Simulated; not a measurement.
Single-point calculation of SnO₂

- system: SnO₂ (Pnnm, 6 atoms in the cell)
- method: DFT LDA, scalar-relativistic, plane waves, PAW, PAW set soft_1, no spin polarisation

The structure derives from an entry of the Crystallography Open Database. Figures and captions count atoms from 1; the log counts them from 0 in places.

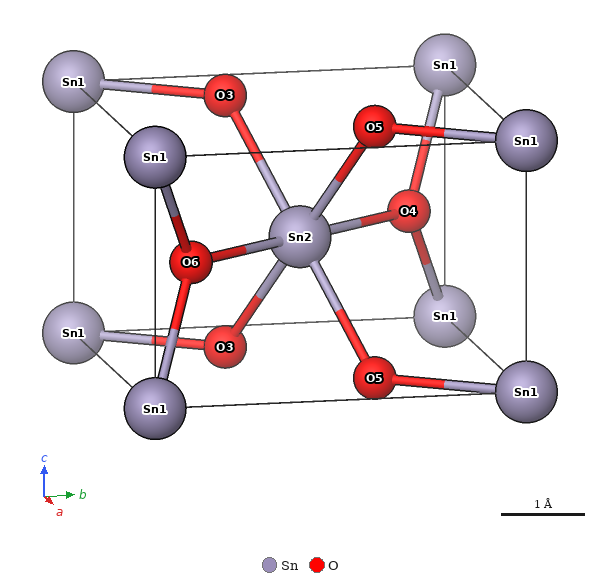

*The input geometry (ball-and-stick view of the cell of the calculation, seen slightly off an axis; atoms are numbered from 1 in the order of the input). An atom can appear more than once, as a periodic image.*

Input
```yaml
crystal:
  lattice:
    - [4.6026994667, 0.0, 0.0]
    - [0.0, 4.6026994667, 0.0]
    - [0.0, 0.0, 3.1090364277]
  atoms:
    - { symbol: Sn, position: [0.0, 0.0, 0.0] }
    - { symbol: Sn, position: [0.5, 0.5, 0.5] }
    - { symbol: O, position: [0.2613199399, 0.3508931593, 0.0] }
    - { symbol: O, position: [0.2386800601, 0.8508931593, 0.5] }
    - { symbol: O, position: [0.7386800601, 0.6491068407, 0.0] }
    - { symbol: O, position: [0.7613199399, 0.1491068407, 0.5] }
basis:
  ecutwfc: 520.0
kpoints:
  mp_grid: { grid: [6, 6, 8] }
hamiltonian:
  xc: lda
  pseudopotentials: { kind: paw, paw: { folder: soft_1 } }
scf:
  occupations: { method: gaussian, width: 0.05 }
output:
  forces: true
  stress: true
  eigenvalues: true
  write_density: true
  write_potential: true
  elf: true
  volumetric_format: npy
```

Launched with:
```bash
dft run input.yaml --threads 2 --pin off --max-ram 4096MiB --backend cpu --events-out ev --progress --plain --runs-dir out
```

The program's output
```
Warning: [file] the record states the generating functional pbe (its physics header spells it `PBE`), which answers neither for hamiltonian.xc's functional nor for the lda family's — results may be inconsistent (PPs are generated against a specific XC)
Warning: [file] the record states the generating functional pbe (its physics header spells it `PBE`), which answers neither for hamiltonian.xc's functional nor for the lda family's — results may be inconsistent (PPs are generated against a specific XC)
Engine: dft, aarch64-unknown-linux-gnu
Pseudopotentials: kind: paw
Pseudopotential: Sn, paw, valence charge 14, recommended cutoff 420 eV (normal), [file]
Pseudopotential: O, paw, valence charge 6, recommended cutoff 420 eV (normal), [file]
Functional definition: SPW92
  exchange = slater_x
  correlation = pw_c
Crystal: 6 atoms, lattice volume = 65.864 Å³
Basis set: ecut = 520 eV, 1787 PW (Γ)
Bands: 32, of which v1, the nominal top of the filled ones, is band 26 counted from 1 (25 counted from 0)
Symmetry: 8 space group operations
Space group: Pnnm (ITA 58), of the structure as read, at distance tolerance 4.0e-5 Å
k-points: 80 of 288
Non-local potential: Sn, projectors of the file, l = 0: 2, l = 1: 2, l = 2: 2, l = 3: 1
Non-local potential: O, projectors of the file, l = 0: 2, l = 1: 2, l = 2: 1
PAW form: soft (Blöchl's): semilocal exchange-correlation on the pseudo side does not see the compensation charge
PAW frozen core: Sn, regenerated for the run's functional, and the local potential with it (the file was generated under x = pbe(κ = 0.804, μ = 0.2195149727645171), c = pbe(β = 0.06672455060314922))
PAW frozen core: O, regenerated for the run's functional, and the local potential with it (the file was generated under x = pbe(κ = 0.804, μ = 0.2195149727645171), c = pbe(β = 0.06672455060314922))
PAW one-centre angular grid: Sn, 590 points (default); XC on 64 Gauss nodes
PAW one-centre angular grid: O, 110 points (default); XC on 64 Gauss nodes
Initial density: superposition of atomic densities (chi_scale 0.1, normalization cell, long waves kept (reshape's long-wave potential 0.00 eV rms))
Initial wavefunctions: pseudopotential atomic-orbital guess
Functional: x = slater, c = lda
SCF iter   1: F=—  HF=-13981.097109 eV  |F-HF|=—  |Δ(HF+E_count)|=         —  Δρ=7.67e-2  dr2=3.01e0  ethr=3.10e-3  ⟨swp⟩=6.2  Hψ=11680  notcnv=0  defer=4
preconditioner: auto → Resta (q_TF=auto, 2.623 Å⁻¹)  ε∞=3.6  [insulator: Δε(μ)=2.670 eV  Ē_g=20.478 eV  σ=0.050 eV  W_gap=1.00  n_scr=18 (ndim 8)  ℏωp=33.0 eV  f_vac=0.000  D(μ)=0.00/eV (n_scr^D=0)  ε∞_Penn≈3.6]
SCF iter   2: F=—  HF=-13980.384098 eV  |F-HF|=—  |Δ(HF+E_count)|=   7.13e-1  Δρ=3.58e-2  dr2=4.65e-1  ethr=3.10e-3  ⟨swp⟩=2.9  Hψ=5538  notcnv=0  defer=147
SCF iter   3: F=—  HF=-13980.265963 eV  |F-HF|=—  |Δ(HF+E_count)|=   1.18e-1  Δρ=1.15e-2  dr2=7.33e-2  ethr=8.94e-4  ⟨swp⟩=3.0  Hψ=4187  notcnv=0  defer=147
SCF iter   4: F=—  HF=-13980.246285 eV  |F-HF|=—  |Δ(HF+E_count)|=   1.97e-2  Δρ=1.92e-3  dr2=2.06e-3  ethr=1.41e-4  ⟨swp⟩=2.3  Hψ=3581  notcnv=0  defer=147
SCF iter   5: F=—  HF=-13980.246478 eV  |F-HF|=—  |Δ(HF+E_count)|=   1.93e-4  Δρ=6.71e-4  dr2=2.20e-4  ethr=3.96e-6  ⟨swp⟩=2.6  Hψ=4185  notcnv=0  defer=147
SCF iter   6: F=—  HF=-13980.246523 eV  |F-HF|=—  |Δ(HF+E_count)|=   4.41e-5  Δρ=9.51e-5  dr2=4.37e-6  ethr=4.24e-7  ⟨swp⟩=2.0  Hψ=3691  notcnv=0  defer=147
SCF iter   7: F=—  HF=-13980.246522 eV  |F-HF|=—  |Δ(HF+E_count)|=   1.81e-7  Δρ=1.43e-5  dr2=1.36e-7  ethr=8.41e-9  ⟨swp⟩=2.0  Hψ=3479  notcnv=0  defer=147
SCF iter   8: F=-13980.246522 eV  HF=-13980.246522 eV  |F-HF|=3.95e-10  |Δ(HF+E_count)|=   2.16e-8  Δρ=1.88e-6  dr2=1.75e-9  ethr=1.92e-10  ⟨swp⟩=15.3  Hψ=19567  notcnv=0
SCF 1 converged in 8 iterations: F = -13980.246522 eV  dr2 = 1.75e-9
  greatest PAW one-centre occupation: 0.998 electrons in one spin orbital (limit 2), on the Sn atom at site 0 (counted from 0), in its partial waves of l = 2
SCF converged after 8 iterations
Free energy (F): -13980.246522 eV
Harris-Foulkes:  -13980.246522 eV  (|F-HF|=3.95e-10)
Internal energy: -13980.246522 eV  (E = F + TS)
E sigma→0 (E₀):  -13980.246522 eV
Fermi energy:    11.352822 eV
--- Per-component energies (eV) ---
  E_band       = -60.564296
  E_kinetic    = 1024.772360
  E_local      = -2931.180737  (includes V_loc(G=0)·N_el)
  E_nonlocal   = 520.839846
  E_hartree    = 1347.564895
  E_xc         = -532.378995
  E_vxc        = -526.231118  (∫ρ·V_xc dr)
  E_paw        = -9069.615659  (= ΣΔE_a)
  E_vpaw       = -843.895331  (= ΣTr[D̂ρ^β])
  E_aug_tail   = 0.001086  (compensation charges beyond the density's cutoff)
  E_ewald      = -4341.486786
  E_core_change = 1.237468  (= ΣΔE_core)
  E_smearing   = -0.000000  (= −TS)
  E_closure    = 0.000000  (closes the sum)
  Σ components = -13980.246522   (vs F -13980.246522, Δ=0.00e0)
--- Forces (eV/Å), atoms counted from 1 ---
  atom   1  Sn    -0.00000000     0.00000000     0.00000000
  atom   2  Sn     0.00000000     0.00000000     0.00000000
  atom   3  O      0.13955356    -0.12399288     0.00000000
  atom   4  O     -0.13955356    -0.12399288     0.00000000
  atom   5  O     -0.13955356     0.12399288     0.00000000
  atom   6  O      0.13955356     0.12399288     0.00000000
  max |Σ_I F_I| component: 0.00e0 eV/Å
--- Stress (GPa, compression-positive) ---
       11.327081       0.000000       0.000000
        0.000000      13.535206       0.000000
        0.000000       0.000000      16.257381
  P = ⅓ Tr σ = 13.7066 GPa (137.066 kbar)
--- Band table (eV; the first three rows and the last of 80) ---
  k-point 0: bands = ["-10.5927", "-9.7227", "-9.3372", "-9.3130", "-9.2851", "-9.2355", "-9.1500", "-9.0200", "-9.0116", "-8.9977", "-8.5703", "-6.6095", "-6.2489", "-4.3179", "2.1342", "5.3673", "6.3766", "6.9201", "7.0098", "8.4966", "8.5147", "9.2554", "9.5440", "9.7838", "9.9830", "10.1513", "12.4757", "16.8598", "17.0869", "17.2807", "21.4309", "21.7757"]
  k-point 1: bands = ["-10.5070", "-9.5904", "-9.4948", "-9.4835", "-9.3002", "-9.2562", "-9.1402", "-9.0428", "-9.0259", "-9.0195", "-8.4944", "-6.2846", "-5.9645", "-4.4502", "2.1156", "5.5618", "6.1775", "7.0021", "7.1598", "7.5237", "8.3545", "8.6185", "8.9823", "9.8712", "9.9745", "10.1173", "13.3139", "17.2508", "17.7605", "17.9418", "20.3952", "21.7815"]
  k-point 2: bands = ["-10.2819", "-9.8663", "-9.8582", "-9.3988", "-9.2259", "-9.2031", "-9.1136", "-9.0953", "-9.0820", "-9.0209", "-8.1962", "-5.5931", "-5.3529", "-4.8782", "2.1306", "5.8736", "5.9412", "6.1028", "6.9822", "7.4359", "7.5014", "7.8536", "8.1636", "9.7714", "9.7829", "9.8890", "14.8361", "17.8385", "19.2659", "19.3324", "19.5465", "21.7603"]
  k-point 79: bands = ["-10.3049", "-10.3049", "-9.7281", "-9.7281", "-9.1633", "-9.1633", "-9.0486", "-9.0486", "-8.9896", "-8.9896", "-6.2488", "-6.2488", "-4.8439", "-4.8439", "2.1722", "2.1722", "5.0274", "5.0274", "7.9530", "7.9530", "8.1014", "8.1014", "9.3640", "9.3640", "9.8582", "9.8582", "15.8074", "15.8074", "19.6217", "19.6217", "21.8313", "21.8313"]
```

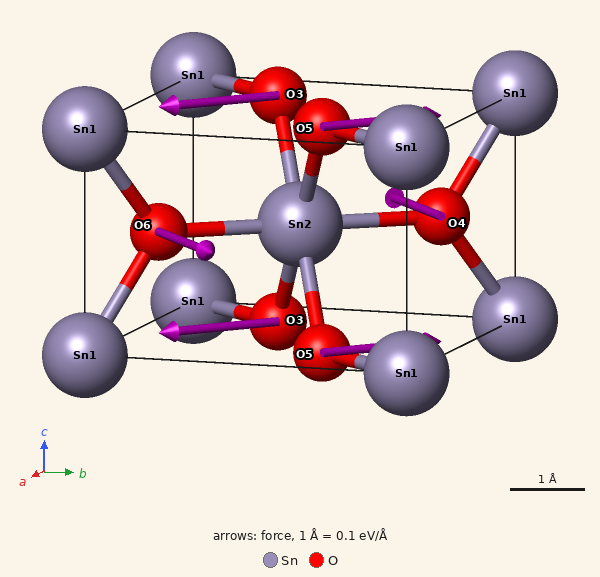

*Forces on the atoms as pink arrows (ball-and-stick view of the cell of the calculation, seen slightly off an axis; atoms are numbered from 1 in the order of the input).*

The largest act on all 4 O atoms (0.19 eV/Å). The geometry is not a stationary point of this energy.

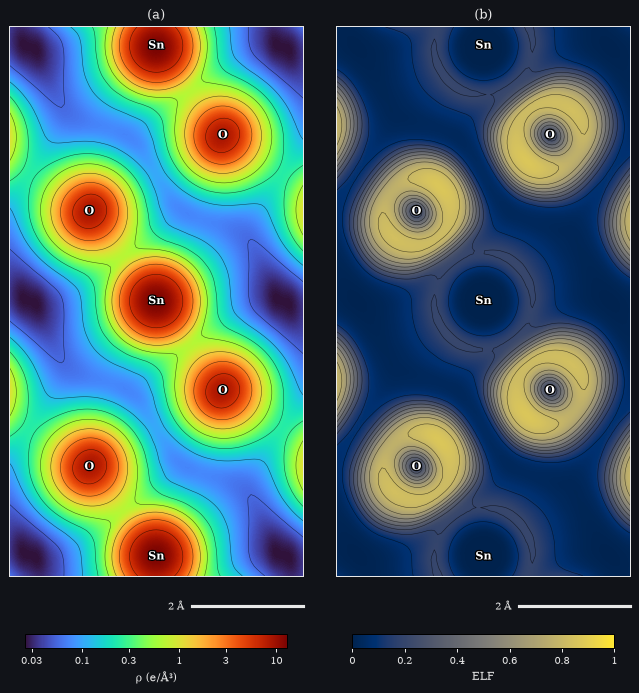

*(a) valence pseudo-density; (b) ELF on the (001) plane of the conventional cell.*

The section cuts through Sn and O sites. Sn–O (2.01 Å): ρ at the midpoint is about 0.7 e/Å³; the ELF is about 0.25 at the midpoint. Away from the nuclei the density in this plane falls to 0.03 e/Å³ at its lowest. Core electrons are frozen (PAW), so the fields are smoothed inside the atomic spheres.

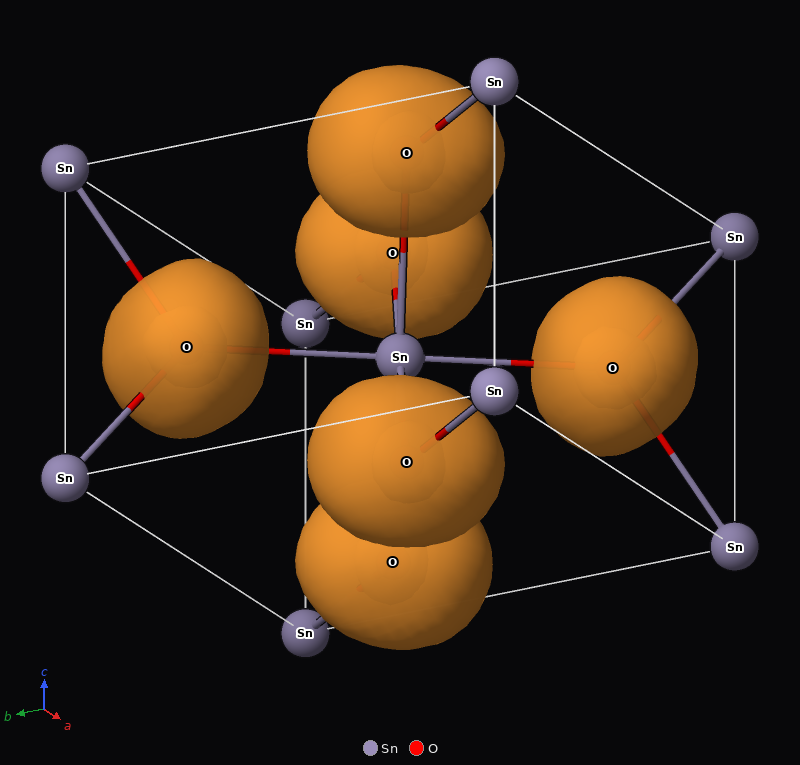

*Isosurface of the electron localisation function at 0.7 (orange), seen at an oblique angle. Only the valence region is drawn (cores and ρ < 0.01 e/Å³ removed). Sticks mark near contacts. The outline is the cell set on symmetry axes.*

Along the contacts the grid gives the following. Sn–O (2.01 Å): the ELF is about 0.25 at the midpoint.

Key numbers

| quantity | value |
| --- | --- |
| outcome | converged |
| space group (tolerance 0.01 Å) | Pnnm (58) |
| electrons treated | 52 |
| free energy | −13980.2465 eV |
| Fermi energy | 11.353 eV |
| gap on the k-point mesh | 2.25 eV |
| pressure | 13.71 GPa |
| largest force (length of the vector) | 0.187 eV/Å |
| hardware | 2 threads of Arm Neoverse N1, 98 GiB of memory available, shared host |
| wall time | 16 s (CPU time 31 s) |
| peak memory | 0.43 GiB |

Remarks

The program warns: the PAW datasets were made with another functional. The cell is under a pressure of 13.7 GPa at this level, so it is not at its equilibrium volume.
